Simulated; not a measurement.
# Neighbours in CoRh₂O₄, shell by shell

CoRh₂O₄ (space group Fd3̄m, No. 227), a = 8.333 Å. Cell and atoms were relaxed with LDA.

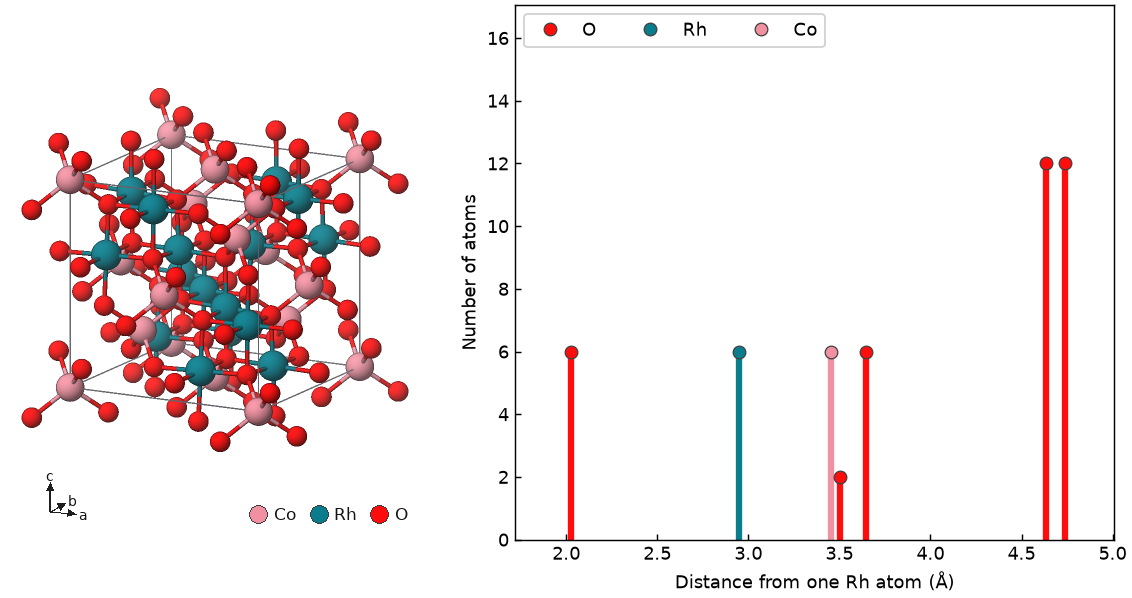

Counting outward from one Rh, the atoms come in shells: 6 O at 2.02 Å, 6 Rh at 2.95 Å, 6 Co at 3.45 Å and 2 O at 3.50 Å. A pair distribution function has its peaks at these distances, each broadened by the atoms' motion. The nearest other Rh atoms lie 2.95 Å away, 1.46 times as far as the first shell.

| distance (Å) | element | atoms |
| --- | --- | --- |
| 2.024 | O | 6 |
| 2.946 | Rh | 6 |
| 3.455 | Co | 6 |
| 3.502 | O | 2 |
| 3.645 | O | 6 |
| 4.632 | O | 12 |
| 4.741 | O | 12 |

Measured cost: 4 min on 4 threads of Intel Xeon 6975P-C (Granite Rapids), shared host (cell relaxation, LDA, spin-polarised, CoRh2O4, 14 atoms, k-mesh 6×6×6, cutoff 1306.1 eV).
